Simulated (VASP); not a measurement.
# Band structure of InSe

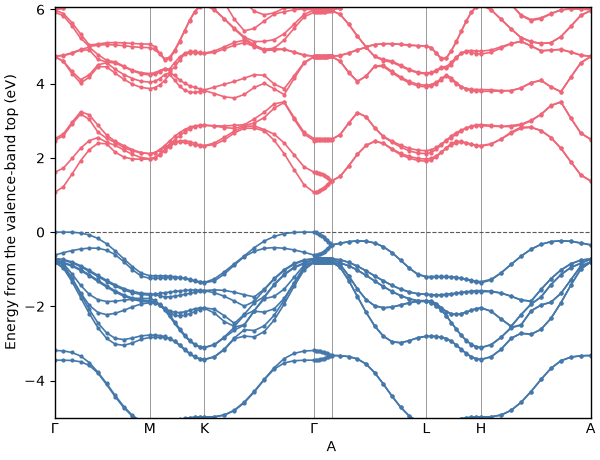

InSe in the hexagonal space group P6̄m2; a = 4.022 Å and c = 18.981 Å. The bands below were calculated in VASP with the AM05 functional (7 × 7 × 2 k-points). Dots are the computed points. Zero is the top of the valence band.

On the lines shown, the highest filled state is between Γ and K (about 9 % of the way from Γ), the lowest empty one at Γ. The gap is 1.07 eV, only 3 meV less than the smallest vertical one. AM05 as a rule gives too small a gap, so the measured one is probably larger. Spin–orbit coupling is left out; with In in the crystal it would split and shift some of these bands, gaps included.

Run time: 2.2 min on 4 MPI ranks of Intel Xeon 6975P-C (Granite Rapids), shared host (VASP, SCF and bands, AM05, InSe, 8 atoms, k-mesh 7×7×2, cutoff 400 eV).
